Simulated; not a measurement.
## Single-point calculation, with input and output: TiFe (part 1 of 2)

System: TiFe (Pm-3m, 2 atoms in the cell).
Method: DFT, PBE0, PAW, plane waves, scalar-relativistic, no spin polarisation.

The structure derives from an entry of the Crystallography Open Database. It belongs to a series of runs on one base structure; here: no spin polarisation. Figures and captions count atoms from 1; the log counts them from 0 in places.

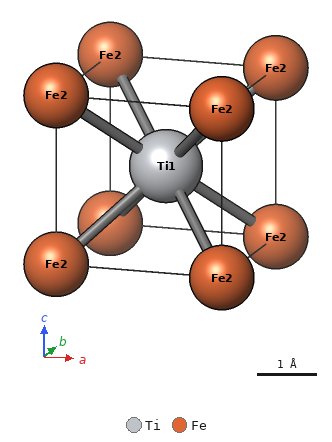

Figure 1. The structure (ball-and-stick view of the cell of the calculation, seen slightly off an axis; atoms are numbered from 1 in the order of the input). Near neighbours in the crystal (not all of them lie inside the picture): Ti has 8 Fe at 2.58 Å; Fe has 8 Ti at 2.58 Å.

The input
```yaml
crystal:
  lattice:
    - [2.976, 0.0, 0.0]
    - [0.0, 2.976, 0.0]
    - [0.0, 0.0, 2.976]
  atoms:
    - { symbol: Ti, position: [0.5, 0.5, 0.5] }
    - { symbol: Fe, position: [0.0, 0.0, 0.0] }
hamiltonian:
  xc: pbe0
  pseudopotentials: { kind: paw }
basis:
  ecutwfc: 420
kpoints:
  mp_grid: { grid: [5, 5, 5] }
scf:
  occupations: { method: gaussian, width: 0.05 }
  lower_state_search: "off"
output:
  forces: true
  stress: true
  write_density: true
  write_potential: true
  elf: true
  volumetric_format: npy
```

Run as:
```bash
dft run input.yaml --threads 4 --pin off --max-ram 10240MiB --backend cpu --events-out ev --progress --plain --runs-dir out
```

Log
```
Warning: output.stress: scf.convergence.dr2_threshold = 1e-7 eV (the SCF's general default) is looser than the 2e-10 eV advised for a printed stress (1e-10 eV for each atom of the cell: 2). What an SCF threshold leaves in a stress goes as its square root, and in the free energy as the threshold itself, and one threshold admits the most on a small cell: of the crystals measured, under no hybrid functional and no lock of the moments, on runs that ended without the residual-converged pass, on stresses that held no estimate of that error, the worst erred by over 100 MPa in a component at 1e-7 eV an atom and by under 5 at 1e-10. Set scf.convergence.dr2_threshold to 2e-10 eV or tighter. The threshold is an SCF's pass mark: one that does not reach it within its budget of iterations ends unconverged, or closes short of it on a stop that the run arms, and scf.convergence.dr2_threshold's page says what that costs each kind of run
Warning: output.stress: scf.exx.energy_threshold = 1e-6 eV is looser than the 2e-8 eV advised for a stress under a hybrid functional (1e-8 eV for each atom of the cell: 2). Every SCF of the exchange loop can meet its threshold on dr2 while the loop round them stops early: no threshold on dr2 bounds what that leaves in the stress. Set scf.exx.energy_threshold to 2e-8 eV or tighter. The threshold is the loop's pass mark: a loop that does not reach it within its budget of cycles ends unconverged, and scf.exx.energy_threshold's page has the law
Engine: dft, aarch64-unknown-linux-gnu
Pseudopotentials: kind: paw
Pseudopotential: Ti, paw, valence charge 12, recommended cutoff 420 eV (normal), Ti.paw
Pseudopotential: Fe, paw, valence charge 16, recommended cutoff 420 eV (normal), Fe.paw
Functional definition: PBE0
  parameter a = 0.25
  parameter kappa = 0.804
  parameter beta = 0.06672455060314922
  exchange = (1 - a)*pbe_x(kappa = kappa, mu = beta*pi^2/3) + a*exact_x
  correlation = pbe_c(beta = beta)
Crystal: 2 atoms, lattice volume = 26.357 Å³
Basis set: ecut = 420 eV, 485 PW (Γ), exchange–correlation on 40×40×40 points (8 copies of the dense FFT grid, shifted against one another)
Bands: 18, of which v1, the nominal top of the filled ones, is band 14 counted from 1 (13 counted from 0)
Symmetry: 48 space group operations
Space group: Pm-3m (ITA 221), of the structure as read, at distance tolerance 3.0e-5 Å
k-points: 10 of 125
Non-local potential: Ti, projectors of the file, l = 0: 3, l = 1: 2, l = 2: 3, l = 3: 1
Non-local potential: Fe, projectors of the file, l = 0: 3, l = 1: 2, l = 2: 3, l = 3: 1
PAW form: soft (Blöchl's): semilocal exchange-correlation on the pseudo side does not see the compensation charge
PAW frozen core: Ti, regenerated for the run's functional, and the local potential with it (the file was generated under x = pbe(κ = 0.804, μ = 0.2195149727645171), c = pbe(β = 0.06672455060314922))
PAW frozen core: Fe, regenerated for the run's functional, and the local potential with it (the file was generated under x = pbe(κ = 0.804, μ = 0.2195149727645171), c = pbe(β = 0.06672455060314922))
PAW one-centre angular grid: Ti, 590 points (default); XC on 64 Gauss nodes
PAW one-centre angular grid: Fe, 590 points (default); XC on 64 Gauss nodes
Initial density: superposition of atomic densities (neutral atoms: chi_scale 0, normalization atom), corrected by the library's trained network
Initial wavefunctions: pseudopotential atomic-orbital guess
Functional: x = pbe(κ = 0.804, μ = 0.2195149727645171), c = pbe(β = 0.06672455060314922), warm-up for x = 0.75 pbe(κ = 0.804, μ = 0.2195149727645171) + 0.25 exact, c = pbe(β = 0.06672455060314922)
SCF iter   1: F=—  HF=-6981.025689 eV  |F-HF|=—  |Δ(HF+E_count)|=         —  Δρ=9.79e-3  dr2=3.08e-2  ethr=1.77e-3  ⟨swp⟩=4.8  Hψ=745  notcnv=0
preconditioner: auto → none  [insulator: Δε(μ)=0.071 eV  Ē_g=3.652 eV  σ=0.050 eV  W_gap=0.67  n_scr=6 (ndim 8)  ℏωp=25.1 eV  f_vac=0.000  D(μ)=1.81/eV (n_scr^D=18)]
SCF iter   2: F=—  HF=-6981.024818 eV  |F-HF|=—  |Δ(HF+E_count)|=   8.71e-4  Δρ=4.68e-3  dr2=7.42e-3  ethr=1.10e-4  ⟨swp⟩=2.1  Hψ=342  notcnv=0
iter 3 solved again at ethr=3.45e-7 eV; its pass at ethr=2.65e-5 eV (dr2=9.66e-5 eV) is discarded
SCF iter   3: F=—  HF=-6981.024662 eV  |F-HF|=—  |Δ(HF+E_count)|=   1.56e-4  Δρ=7.05e-4  dr2=1.83e-4  ethr=3.45e-7  ⟨swp⟩=4.9  Hψ=782  notcnv=0
eigensolver tolerance schedule calibrated: the retry pair's looser diagonalisation under-reported the residual by θ = 0.47 (0.25/decade); ethr = c·dr2/N_el runs at the constant in force after the calibration composes with the one it found (an armed cap, an earlier calibration), c = 1.6e-2
SCF iter   4: F=—  HF=-6981.024634 eV  |F-HF|=—  |Δ(HF+E_count)|=   2.85e-5  Δρ=3.75e-4  dr2=4.79e-5  ethr=1.04e-7  ⟨swp⟩=4.2  Hψ=485  notcnv=0
SCF iter   5: F=—  HF=-6981.024632 eV  |F-HF|=—  |Δ(HF+E_count)|=   1.83e-6  Δρ=4.48e-5  dr2=2.01e-7  ethr=2.72e-8  ⟨swp⟩=4.5  Hψ=348  notcnv=0
SCF iter   6: F=—  HF=-6981.024632 eV  |F-HF|=—  |Δ(HF+E_count)|=   9.94e-8  Δρ=1.02e-5  dr2=2.98e-8  ethr=1.14e-10  ⟨swp⟩=4.8  Hψ=548  notcnv=0
SCF iter   7: F=—  HF=-6981.024632 eV  |F-HF|=—  |Δ(HF+E_count)|=   1.52e-9  Δρ=4.76e-6  dr2=8.21e-9  ethr=1.69e-11  ⟨swp⟩=4.4  Hψ=368  notcnv=0
SCF iter   8: F=-6981.024632 eV  HF=-6981.024632 eV  |F-HF|=1.04e-10  |Δ(HF+E_count)|=  5.04e-10  Δρ=5.18e-7  dr2=1.21e-10  ethr=4.67e-12  ⟨swp⟩=4.5  Hψ=369  notcnv=0
SCF 1 converged in 8 iterations: F = -6981.024632 eV  dr2 = 1.21e-10
  greatest PAW one-centre occupation: 1.000 electrons in one spin orbital (limit 2), on the Fe atom at site 1 (counted from 0), in its partial waves of l = 0
Initial density: handed on by an earlier stage of this run
Initial wavefunctions: those handed on with the density
Functional: x = 0.75 pbe(κ = 0.804, μ = 0.2195149727645171) + 0.25 exact, c = pbe(β = 0.06672455060314922)
Exchange kernel: α = 0.2500, full range, Wigner–Seitz truncation, v(0) = 7588.3742 eV·Å³, q-mesh 5×5×5, nearest image of the exchange supercell L = 14.88 Å, pair-density grid 15×15×15, without the augmentation charges, whose exchange is taken in its separable form by FFT convolution over the k-point mesh (sized by [...]
Frozen-core exchange: fock
iter 1 solved again at ethr=3.67e-4 eV; its pass at ethr=1.00e-1 eV (dr2=6.47e-1 eV) is discarded
SCF iter   1: F=—  HF=-6978.429173 eV  |F-HF|=—  |Δ(HF+E_count)|=         —  Δρ=5.28e-2  dr2=1.06e0  ethr=3.67e-4  ⟨swp⟩=4.7  Hψ=894  notcnv=0
eigensolver tolerance schedule calibrated: the retry pair's looser diagonalisation under-reported the residual by θ = 0.36 (0.15/decade); ethr = c·dr2/N_el runs at the constant in force after the calibration composes with the one it found (an armed cap, an earlier calibration), c = 1.6e-2
preconditioner: auto → none  [insulator: Δε(μ)=1.295 eV  Ē_g=6.038 eV  σ=0.050 eV  W_gap=1.00  n_scr=6 (ndim 8)  ℏωp=25.1 eV  f_vac=0.000  D(μ)=0.00/eV (n_scr^D=0)]
SCF iter   2: F=—  HF=-6979.536361 eV  |F-HF|=—  |Δ(HF+E_count)|=    1.11e0  Δρ=2.30e-1  dr2=1.62e1  ethr=3.67e-4  ⟨swp⟩=5.7  Hψ=675  notcnv=0  recentre
SCF iter   3: F=—  HF=-6978.312513 eV  |F-HF|=—  |Δ(HF+E_count)|=    1.22e0  Δρ=3.37e-2  dr2=5.23e-1  ethr=3.67e-4  ⟨swp⟩=5.5  Hψ=665  notcnv=0
SCF iter   4: F=—  HF=-6978.252714 eV  |F-HF|=—  |Δ(HF+E_count)|=   5.98e-2  Δρ=6.21e-3  dr2=1.27e-1  ethr=2.21e-4  ⟨swp⟩=4.0  Hψ=542  notcnv=0
SCF iter   5: F=—  HF=-6978.251636 eV  |F-HF|=—  |Δ(HF+E_count)|=   1.08e-3  Δρ=6.20e-4  dr2=1.21e-4  ethr=1.08e-6  ⟨swp⟩=4.6  Hψ=528  notcnv=0
SCF iter   6: F=—  HF=-6978.251616 eV  |F-HF|=—  |Δ(HF+E_count)|=   1.97e-5  Δρ=3.40e-4  dr2=3.03e-5  ethr=6.90e-8  ⟨swp⟩=4.4  Hψ=472  notcnv=0
SCF iter   7: F=—  HF=-6978.251614 eV  |F-HF|=—  |Δ(HF+E_count)|=   2.57e-6  Δρ=7.39e-5  dr2=1.49e-6  ethr=1.72e-8  ⟨swp⟩=3.9  Hψ=365  notcnv=0
SCF iter   8: F=-6978.251613 eV  HF=-6978.251614 eV  |F-HF|=2.42e-7  |Δ(HF+E_count)|=   8.91e-8  Δρ=3.61e-6  dr2=1.73e-9  ethr=8.47e-10  ⟨swp⟩=4.1  Hψ=507  notcnv=0
SCF 2 converged in 8 iterations: F = -6978.251613 eV  dr2 = 1.73e-9
hybrid outer 1: dexx = +1.070e-1 eV, tail = 1.54e-1 eV
Exchange kernel: α = 0.2500, full range, Wigner–Seitz truncation, v(0) = 7588.3742 eV·Å³, q-mesh 5×5×5, nearest image of the exchange supercell L = 14.88 Å, pair-density grid 15×15×15, without the augmentation charges, whose exchange is taken in its separable form by FFT convolution over the k-point mesh (sized by [...]
Frozen-core exchange: fock
SCF iter   1: F=—  HF=-6978.405364 eV  |F-HF|=—  |Δ(HF+E_count)|=         —  Δρ=9.61e-3  dr2=2.29e-2  ethr=2.75e-3  ⟨swp⟩=2.0  Hψ=360  notcnv=0
preconditioner: auto → none  [insulator: Δε(μ)=1.349 eV  Ē_g=5.821 eV  σ=0.050 eV  W_gap=1.00  n_scr=6 (ndim 8)  ℏωp=25.1 eV  f_vac=0.000  D(μ)=0.00/eV (n_scr^D=0)]
SCF iter   2: F=—  HF=-6978.407003 eV  |F-HF|=—  |Δ(HF+E_count)|=   1.64e-3  Δρ=2.22e-3  dr2=1.33e-2  ethr=5.59e-6  ⟨swp⟩=5.1  Hψ=574  notcnv=0
SCF iter   3: F=—  HF=-6978.406937 eV  |F-HF|=—  |Δ(HF+E_count)|=   6.52e-5  Δρ=1.06e-3  dr2=3.51e-4  ethr=3.69e-7  ⟨swp⟩=4.1  Hψ=478  notcnv=0
SCF iter   4: F=—  HF=-6978.406897 eV  |F-HF|=—  |Δ(HF+E_count)|=   4.07e-5  Δρ=3.67e-5  dr2=1.42e-7  ethr=1.99e-7  ⟨swp⟩=4.0  Hψ=380  notcnv=0
SCF iter   5: F=-6978.406897 eV  HF=-6978.406897 eV  |F-HF|=2.89e-9  |Δ(HF+E_count)|=   2.08e-7  Δρ=6.38e-6  dr2=3.73e-9  ethr=8.06e-11  ⟨swp⟩=5.1  Hψ=729  notcnv=0
SCF 3 converged in 5 iterations: F = -6978.406897 eV  dr2 = 3.73e-9
  Residual-converged pass: ⟨swp⟩=2.8  Hψ=314  notcnv=0  max |occ|·‖R‖ = 2.3e-6 eV (tolerance 2.4e-6 eV)  dr2=3.68e-9  dr2_onsite=2.91e-9  max |Δocc| = 4.1e-86
hybrid outer 2: dexx = +2.613e-2 eV, tail = 4.50e-2 eV, Δε = 2.18e-1 eV (about 1.85e-1 eV left of the loop's levels)
Exchange kernel: α = 0.2500, full range, Wigner–Seitz truncation, v(0) = 7588.3742 eV·Å³, q-mesh 5×5×5, nearest image of the exchange supercell L = 14.88 Å, pair-density grid 15×15×15, without the augmentation charges, whose exchange is taken in its separable form by FFT convolution over the k-point mesh (sized by [...]
Frozen-core exchange: fock
```

Cost: the run behind this (2 atoms in its input) took 8 s of wall time on 4 threads of Arm Neoverse V1, with a peak memory of 0.78 GiB. The host was shared, and the program was a development build.
